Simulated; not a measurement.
## Si2NH5Cl2: molecular dynamics (part 1 of 2)

System: Si2NH5Cl2.
Method: RKS revPBE-d4/6-31G*.

The geometry comes from this level: PBE0-D4/def2-TZVP. Figures and captions count atoms from 1; the log counts them from 0 in places.

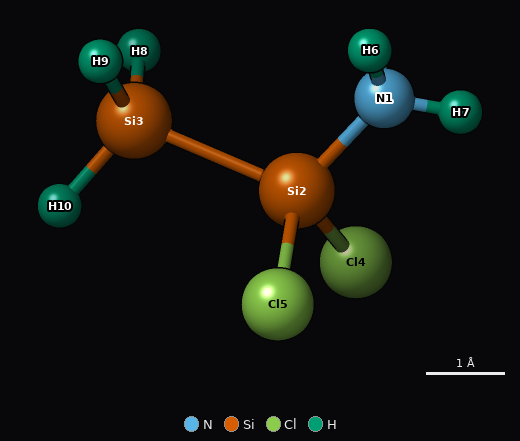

*The starting structure (ball-and-stick view, seen at a tilt; atoms are numbered from 1 in the order of the input).*

The input:
```yaml
crystal:
  periodic: [false, false, false]
  atoms:
    - {symbol: N, position_ang: [-1.245469, 1.254507, 0.307806]}
    - {symbol: Si, position_ang: [-0.276170, 0.257267, -0.666867]}
    - {symbol: Si, position_ang: [1.058540, -1.173433, 0.600969]}
    - {symbol: Cl, position_ang: [-1.572904, -0.791956, -1.862841]}
    - {symbol: Cl, position_ang: [0.985046, 1.295503, -1.936888]}
    - {symbol: H, position_ang: [-0.823009, 1.835848, 1.014643]}
    - {symbol: H, position_ang: [-2.080937, 1.673316, -0.070656]}
    - {symbol: H, position_ang: [0.204812, -2.108057, 1.378148]}
    - {symbol: H, position_ang: [1.875965, -0.358002, 1.539850]}
    - {symbol: H, position_ang: [1.957124, -1.936190, -0.301362]}
basis:
  gaussian: {orbitals: "6-31G*"}
hamiltonian: {xc: {name: revPBE}, dispersion: d4}
md: {timestep: 0.5 fs, n_steps: 20, ensemble: nvt_nose_hoover, temperature: 300, initial_velocities: maxwell_boltzmann, seed: 968}
```

Hardware: 4 threads of Arm Neoverse V1, 23 GiB of memory available, shared host.

Command:
```bash
dft run in.yaml --threads 4 --pin off --events-out ev --progress --plain --max-ram 10444MiB
```

The program's output:
```
Functional definition: revPBE
  name "revPBE"
  cite "Zhang & Yang, Phys. Rev. Lett. 80, 890 (1998) doi:10.1103/PhysRevLett.80.890"
  cite "Perdew, Burke & Ernzerhof, Phys. Rev. Lett. 77, 3865 (1996) doi:10.1103/PhysRevLett.77.3865"
  parameter kappa = 1.245
  parameter beta = 0.06672455060314922
  exchange = pbe_x(kappa = kappa, mu = beta*pi^2/3)
  correlation = pbe_c(beta = beta)
1266 factors; their error is unknown
mean field evaluation 1: about -42357.8745 eV, gradient 6.0e1 eV
mean field evaluation 2: about -42331.2915 eV, gradient 1.1e2 eV
mean field evaluation 4: about -42364.9802 eV, gradient 6.2e0 eV
mean field evaluation 8: about -42364.9991 eV, gradient 1.8e-1 eV
mean field evaluation 16: about -42364.9992 eV, gradient 2.6e-5 eV
mean field -42364.99917108 eV, -1556.8850035095 hartree, gradient 2.6e-5 eV, S^2 0.000000; 0 other end points of the search recorded, 0 dependent functions left out
the calculation of the forces begins
reference -42364.99921849 eV, -1556.8850052516 hartree; 37, 37 occupied and 64, 64 virtual orbitals, 1266 factors
md step     0: t =     0.00 fs  T =   300.0 K  F+E_penalty+E_count = -42365.82440249 eV  E_kin = 0.310224 eV  conserved = -42365.51417850 eV  (28 SCF iters)
these checks for a lower state are left out or cut short: starts, cluster_reference, orbital_swaps, neighbouring_geometries, increment
1266 factors; their error is unknown
mean field -42364.99951464 eV, -1556.8850161351 hartree, gradient 6.5e-6 eV, S^2 0.000000; 0 other end points of the search recorded, 0 dependent functions left out
[... from here on the field's lines of each further geometry are left out, up to the last ...]
md step     1: t =     0.50 fs  T =   299.6 K  F+E_penalty+E_count = -42365.82380960 eV  E_kin = 0.309773 eV  conserved = -42365.51403664 eV  (32 SCF iters, 3 dispersion substeps)
md step     2: t =     1.00 fs  T =   297.1 K  F+E_penalty+E_count = -42365.82111733 eV  E_kin = 0.307208 eV  conserved = -42365.51390943 eV  (32 SCF iters, 3 dispersion substeps)
md step     3: t =     1.50 fs  T =   294.4 K  F+E_penalty+E_count = -42365.81825183 eV  E_kin = 0.304390 eV  conserved = -42365.51386245 eV  (32 SCF iters, 3 dispersion substeps)
md step     4: t =     2.00 fs  T =   292.1 K  F+E_penalty+E_count = -42365.81591900 eV  E_kin = 0.302007 eV  conserved = -42365.51391265 eV  (32 SCF iters, 3 dispersion substeps)
md step     5: t =     2.50 fs  T =   289.5 K  F+E_penalty+E_count = -42365.81334867 eV  E_kin = 0.299332 eV  conserved = -42365.51401780 eV  (32 SCF iters, 3 dispersion substeps)
md step     6: t =     3.00 fs  T =   285.1 K  F+E_penalty+E_count = -42365.80892505 eV  E_kin = 0.294822 eV  conserved = -42365.51410620 eV  (32 SCF iters, 3 dispersion substeps)
md step     7: t =     3.50 fs  T =   277.7 K  F+E_penalty+E_count = -42365.80127571 eV  E_kin = 0.287161 eV  conserved = -42365.51412024 eV  (32 SCF iters, 3 dispersion substeps)
md step     8: t =     4.00 fs  T =   267.0 K  F+E_penalty+E_count = -42365.79015653 eV  E_kin = 0.276119 eV  conserved = -42365.51404571 eV  (32 SCF iters, 3 dispersion substeps)
md step     9: t =     4.50 fs  T =   254.1 K  F+E_penalty+E_count = -42365.77669254 eV  E_kin = 0.262795 eV  conserved = -42365.51391005 eV  (32 SCF iters, 3 dispersion substeps)
md step    10: t =     5.00 fs  T =   241.0 K  F+E_penalty+E_count = -42365.76297231 eV  E_kin = 0.249228 eV  conserved = -42365.51376289 eV  (32 SCF iters, 3 dispersion substeps)
md step    11: t =     5.50 fs  T =   229.8 K  F+E_penalty+E_count = -42365.75128380 eV  E_kin = 0.237658 eV  conserved = -42365.51365309 eV  (32 SCF iters, 3 dispersion substeps)
md step    12: t =     6.00 fs  T =   222.2 K  F+E_penalty+E_count = -42365.74333878 eV  E_kin = 0.229761 eV  conserved = -42365.51361581 eV  (31 SCF iters, 3 dispersion substeps)
md step    13: t =     6.50 fs  T =   218.7 K  F+E_penalty+E_count = -42365.73972358 eV  E_kin = 0.226112 eV  conserved = -42365.51366234 eV  (32 SCF iters, 3 dispersion substeps)
md step    14: t =     7.00 fs  T =   218.5 K  F+E_penalty+E_count = -42365.73970881 eV  E_kin = 0.225995 eV  conserved = -42365.51378121 eV  (31 SCF iters, 3 dispersion substeps)
md step    15: t =     7.50 fs  T =   220.1 K  F+E_penalty+E_count = -42365.74143849 eV  E_kin = 0.227587 eV  conserved = -42365.51393816 eV  (31 SCF iters, 3 dispersion substeps)
md step    16: t =     8.00 fs  T =   221.0 K  F+E_penalty+E_count = -42365.74247415 eV  E_kin = 0.228499 eV  conserved = -42365.51408411 eV  (31 SCF iters, 3 dispersion substeps)
md step    17: t =     8.50 fs  T =   219.1 K  F+E_penalty+E_count = -42365.74058205 eV  E_kin = 0.226552 eV  conserved = -42365.51416515 eV  (29 SCF iters, 3 dispersion substeps)
md step    18: t =     9.00 fs  T =   213.3 K  F+E_penalty+E_count = -42365.73456938 eV  E_kin = 0.220589 eV  conserved = -42365.51414293 eV  (32 SCF iters, 3 dispersion substeps)
md step    19: t =     9.50 fs  T =   204.1 K  F+E_penalty+E_count = -42365.72485956 eV  E_kin = 0.211036 eV  conserved = -42365.51401666 eV  (32 SCF iters, 3 dispersion substeps)
the calculation of the forces begins
reference -42364.91013640 eV, -1556.8817315452 hartree; 37, 37 occupied and 64, 64 virtual orbitals, 1266 factors
1266 factors; their error is unknown
mean field evaluation 192: about -42364.9101 eV, gradient 3.8e-3 eV
mean field -42364.91008843 eV, -1556.8817297825 hartree, gradient 1.1e-5 eV, S^2 0.000000; 1 other end points of the search recorded, 0 dependent functions left out
the calculation of the forces begins
reference -42364.91013640 eV, -1556.8817315452 hartree; 37, 37 occupied and 64, 64 virtual orbitals, 1266 factors
md step    20: t =    10.00 fs  T =   193.3 K  F+E_penalty+E_count = -42365.71347932 eV  E_kin = 0.199872 eV  conserved = -42365.51383303 eV  (29 SCF iters, 3 dispersion substeps)
```

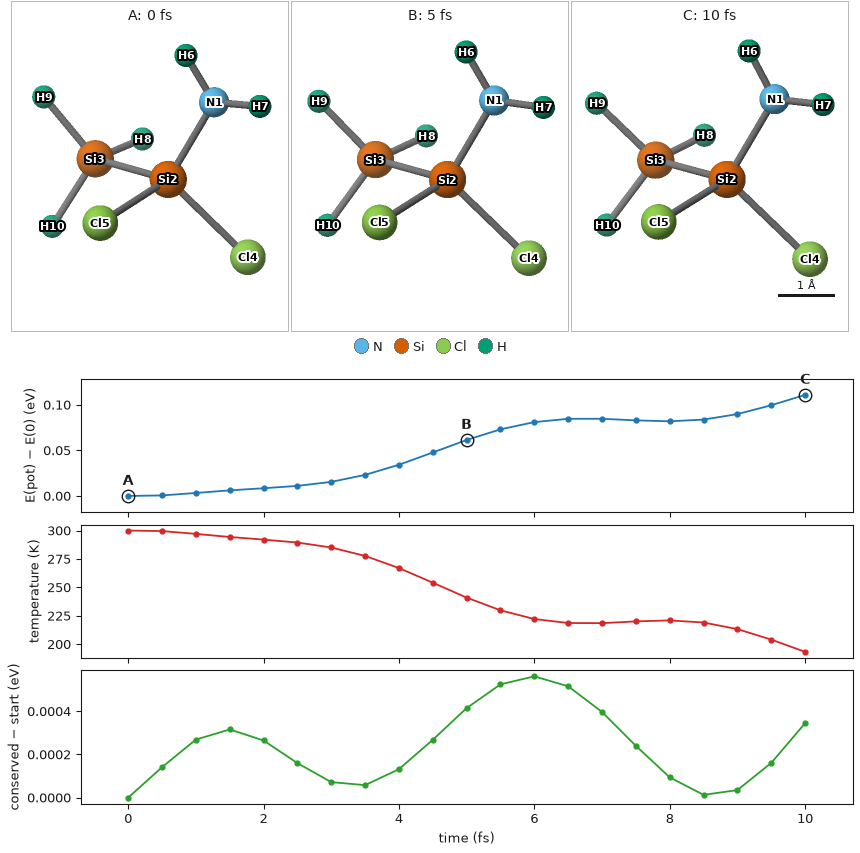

*Frames of the molecular dynamics (ball-and-stick, seen at a tilt) above the curves, on which the letters mark them.*

The trajectory kept here has 21 frames over 10 fs. The temperature starts at 300 K, ranges from 193 to 300 K and averages 218 K over the second half. The potential energy ends 0.111 eV above its first value. The conserved quantity stays within 0.00056 eV. After an unweighted best fit of the last frame on the first, the root-mean-square displacement is 0.09 Å, and H9 has moved furthest (0.16 Å).

```
Total energy: -42365.71352729 eV, -1556.9112556158 hartree
Atom 0 at    -1.259397     1.327044     0.335914 Å, force     0.887093    -1.406952    -0.684224 eV/Å
Atom 1 at    -0.255887     0.285037    -0.674975 Å, force    -1.082481    -0.163044     0.756175 eV/Å
Atom 2 at     1.053688    -1.194632     0.586288 Å, force     0.960557     0.665511    -0.141999 eV/Å
Atom 3 at    -1.607062    -0.849907    -1.873909 Å, force     0.346219     0.466949     0.359499 eV/Å
Atom 4 at     1.010334     1.316654    -1.920971 Å, force     0.388863     0.383993    -0.532420 eV/Å
Atom 5 at    -0.887420     1.916297     1.063279 Å, force     0.297513     0.298444     0.283828 eV/Å
Atom 6 at    -2.138978     1.642635    -0.022298 Å, force    -0.749985     0.352591    -0.287343 eV/Å
Atom 7 at     0.162679    -2.026740     1.412930 Å, force    -0.150914    -0.371384     0.263005 eV/Å
Atom 8 at     2.017722    -0.370402     1.434389 Å, force    -0.456497    -0.086804     0.043518 eV/Å
Atom 9 at     2.055462    -1.951721    -0.253886 Å, force    -0.440367    -0.139304    -0.060040 eV/Å
Dipole moment:    -0.089454     0.247179     0.481300 e Å
```

Trajectory as extended XYZ (Å, eV, eV/Å), 21 frames, from step=0 to step=20:
```
10
Properties=species:S:1:pos:R:3:forces:R:3 step=0 time_fs=0.0 energy=-42365.82440 temperature=300.0
N    -1.2455    1.2545    0.3078   -0.2854  -0.1154   0.3253
Si   -0.2762    0.2573   -0.6669    0.4520  -0.4151   0.1432
Si    1.0585   -1.1734    0.6010   -0.1088   0.1072  -0.0636
Cl   -1.5729   -0.7920   -1.8628   -0.4268  -0.3234  -0.3390
Cl    0.9850    1.2955   -1.9369    0.4171   0.3550  -0.4157
H    -0.8230    1.8358    1.0146    0.2384   0.3202   0.3921
H    -2.0809    1.6733   -0.0707   -0.4582   0.2548  -0.2129
H     0.2048   -2.1081    1.3781   -0.1381  -0.1700   0.1429
H     1.8760   -0.3580    1.5398    0.1513   0.1255   0.1710
H     1.9571   -1.9362   -0.3014    0.1584  -0.1387  -0.1433
10
Properties=species:S:1:pos:R:3:forces:R:3 step=1 time_fs=0.5 energy=-42365.82381 temperature=299.6
N    -1.2463    1.2589    0.3093   -0.0002  -0.3932   0.2690
Si   -0.2750    0.2589   -0.6677    0.3480  -0.4030   0.2023
Si    1.0584   -1.1743    0.6000   -0.1998   0.0063   0.0019
Cl   -1.5745   -0.7948   -1.8634   -0.3825  -0.2775  -0.2974
Cl    0.9860    1.2963   -1.9358    0.4236   0.3638  -0.4308
H    -0.8248    1.8364    1.0171    0.2485   0.3836   0.4400
H    -2.0804    1.6654   -0.0696   -0.6929   0.3943  -0.2890
H     0.1947   -2.1090    1.3854   -0.0211  -0.0633   0.0467
H     1.8847   -0.3607    1.5300    0.1463   0.1492   0.2101
H     1.9654   -1.9334   -0.2970    0.1300  -0.1602  -0.1529
10
Properties=species:S:1:pos:R:3:forces:R:3 step=2 time_fs=1.0 energy=-42365.82112 temperature=297.1
N    -1.2472    1.2632    0.3109    0.2355  -0.5896   0.2296
Si   -0.2738    0.2605   -0.6684    0.2448  -0.3891   0.2591
Si    1.0582   -1.1753    0.5991   -0.2741  -0.0897   0.0678
Cl   -1.5762   -0.7977   -1.8639   -0.3381  -0.2319  -0.2559
Cl    0.9870    1.2971   -1.9347    0.4298   0.3719  -0.4454
H    -0.8260    1.8380    1.0206    0.2278   0.4071   0.4372
H    -2.0814    1.6583   -0.0692   -0.8480   0.4919  -0.3294
H     0.1845   -2.1101    1.3927    0.0941   0.0395  -0.0476
H     1.8937   -0.3631    1.5206    0.1338   0.1652   0.2401
H     1.9739   -1.9311   -0.2931    0.0944  -0.1752  -0.1553
10
Properties=species:S:1:pos:R:3:forces:R:3 step=3 time_fs=1.5 energy=-42365.81825 temperature=294.4
N    -1.2480    1.2675    0.3125    0.3930  -0.6935   0.1968
Si   -0.2725    0.2621   -0.6692    0.1431  -0.3738   0.3131
Si    1.0581   -1.1762    0.5982   -0.3271  -0.1756   0.1313
Cl   -1.5779   -0.8007   -1.8644   -0.2939  -0.1868  -0.2149
Cl    0.9881    1.2980   -1.9336    0.4359   0.3792  -0.4597
H    -0.8267    1.8404    1.0252    0.1768   0.3904   0.3829
H    -2.0845    1.6525   -0.0696   -0.8960   0.5372  -0.3223
H     0.1745   -2.1111    1.4000    0.2029   0.1339  -0.1361
H     1.9031   -0.3651    1.5118    0.1131   0.1729   0.2601
H     1.9827   -1.9291   -0.2895    0.0522  -0.1840  -0.1511
10
Properties=species:S:1:pos:R:3:forces:R:3 step=4 time_fs=2.0 energy=-42365.81592 temperature=292.1
N    -1.2487    1.2716    0.3141    0.4567  -0.7079   0.1607
Si   -0.2713    0.2636   -0.6699    0.0435  -0.3576   0.3636
Si    1.0578   -1.1771    0.5973   -0.3561  -0.2476   0.1904
Cl   -1.5795   -0.8036   -1.8650   -0.2500  -0.1422  -0.1744
Cl    0.9891    1.2989   -1.9326    0.4416   0.3859  -0.4734
H    -0.8270    1.8439    1.0307    0.1006   0.3385   0.2836
H    -2.0898    1.6479   -0.0708   -0.8265   0.5288  -0.2638
H     0.1650   -2.1118    1.4069    0.3019   0.2169  -0.2158
H     1.9127   -0.3666    1.5036    0.0839   0.1722   0.2701
H     1.9916   -1.9276   -0.2863    0.0043  -0.1871  -0.1409
10
Properties=species:S:1:pos:R:3:forces:R:3 step=5 time_fs=2.5 energy=-42365.81335 temperature=289.5
N    -1.2494    1.2756    0.3157    0.4291  -0.6495   0.1149
Si   -0.2700    0.2651   -0.6706   -0.0538  -0.3406   0.4106
Si    1.0576   -1.1781    0.5964   -0.3601  -0.3031   0.2434
Cl   -1.5813   -0.8065   -1.8656   -0.2064  -0.0982  -0.1344
Cl    0.9902    1.2998   -1.9316    0.4469   0.3917  -0.4867
H    -0.8270    1.8481    1.0368    0.0076   0.2608   0.1517
H    -2.0970    1.6446   -0.0726   -0.6504   0.4744  -0.1595
H     0.1563   -2.1120    1.4132    0.3885   0.2861  -0.2844
H     1.9225   -0.3678    1.4961    0.0468   0.1634   0.2705
H     2.0005   -1.9266   -0.2834   -0.0481  -0.1850  -0.1259
```

The run behind this (10 atoms in its input) took 30 s (wall time) on 4 threads of Arm Neoverse V1. The machine was shared, so the time is rough. The program was a development build.
